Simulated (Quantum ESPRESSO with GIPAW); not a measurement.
# Reading a static ¹⁹F powder pattern: K₃YF₆

K₃YF₆, monoclinic, space group P2₁/c (No. 14). The magnetic shielding tensors come from a GIPAW calculation (PBEsol, Quantum ESPRESSO), after the atoms had been relaxed in the given cell. A straight line, fitted to 11 measured shifts of other solids with a scatter of 7.9 ppm, turns shielding into shift; the zero is CFCl₃. The plot shows what one of the F sites, F(1), would give in a powder that doesn't spin, from the shielding tensor alone; couplings to other nuclei are left out, and 2.7 ppm of broadening is added. The tensor is scaled by the slope of the line, as the shift is.

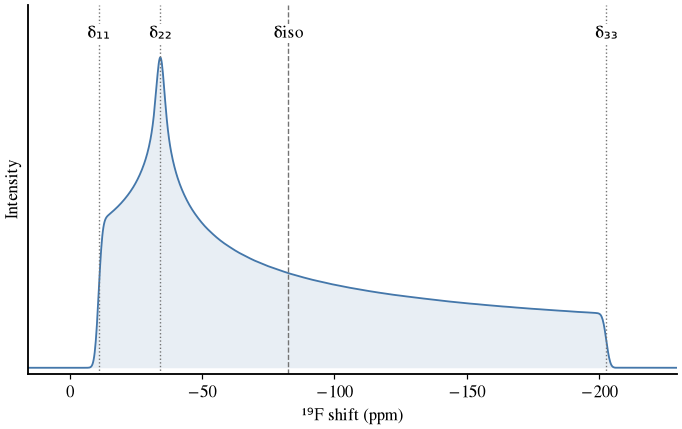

**At which shifts do the tensor's principal values lie?** −11.0, −34.3 and −202.7 ppm: the two ends and the peak between them.

**Where would the line stand under fast magic-angle spinning?** At their mean, −82.7 ppm.

**How large is the span?** 191.7 ppm.

F(1) has one Y and four K at 2.16 to 3.09 Å.

Wall times in the study that this comes from, which may hold more runs than are used here (PBEsol, K3YF6, 20 atoms, k-mesh 3×2×2, cutoff 55 Ry), all on 4 MPI ranks of Arm Neoverse V1, shared host:

| program | run | wall time |
| --- | --- | --- |
| Quantum ESPRESSO's pw.x | SCF | 87 s |
| Quantum ESPRESSO's gipaw.x | NMR shieldings | 15 min |

Each time is that of one step. Some steps read the files of earlier runs, which need not all be listed here.

[This study's Quantum ESPRESSO runs used a patched development version (8.0dev).]
